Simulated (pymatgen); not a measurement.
# KCrF₃ seen with X-rays and with neutrons

KCrF₃, tetragonal, space group I4/mcm (No. 140), a = 6.052 Å and c = 8.022 Å. Both patterns were computed from this one structure by kinematic theory, for Cu Kα₁ radiation (1.5406 Å) and neutrons of 2.41 Å (nuclear scattering alone). The axis d doesn’t depend on the wavelength, so lines of the same planes stand at the same place.

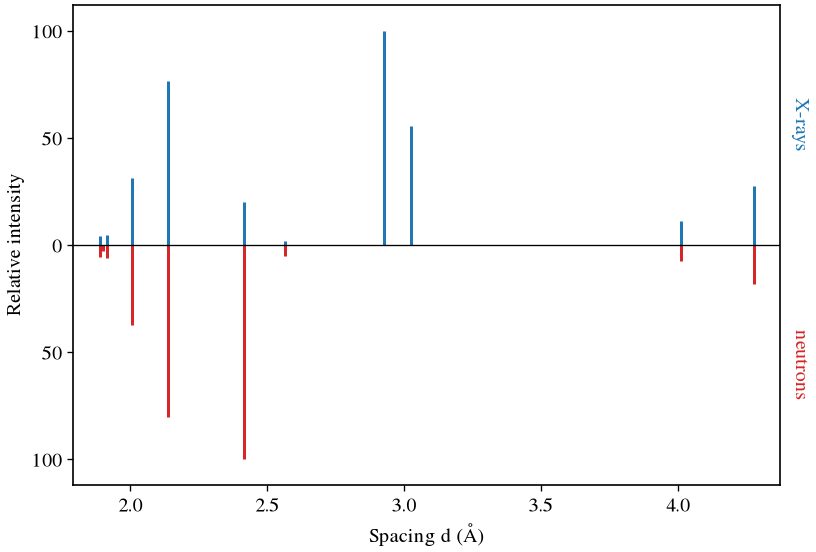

In the range that both cover, (112) (d = 2.927 Å) is the strongest line with X-rays and (202) (d = 2.416 Å) with neutrons. (202) goes from 20 % with X-rays to 100 % with neutrons. X-rays scatter from electrons, so Cr with 24 of them outweighs F with 9, and the atoms' scattering falls off towards small d. Neutrons scatter from nuclei, without such a fall-off, and with scattering lengths that have nothing to do with the number of electrons: 3.6 fm for Cr, 3.7 fm for K and 5.7 fm for F. The X-ray pattern was computed with the atoms at rest, the neutron pattern with B factors of 1.1 to 1.4 Å². Both patterns are scaled to their strongest line in the range shown; lines under about 2 % are missing.

Wall times of the underlying runs (pymatgen, KCrF3), all on 1 thread of Arm Neoverse V1, shared host:

| run | wall time |
| --- | --- |
| X-ray powder pattern | 1.5 s |
| neutron powder pattern | 1.5 s |
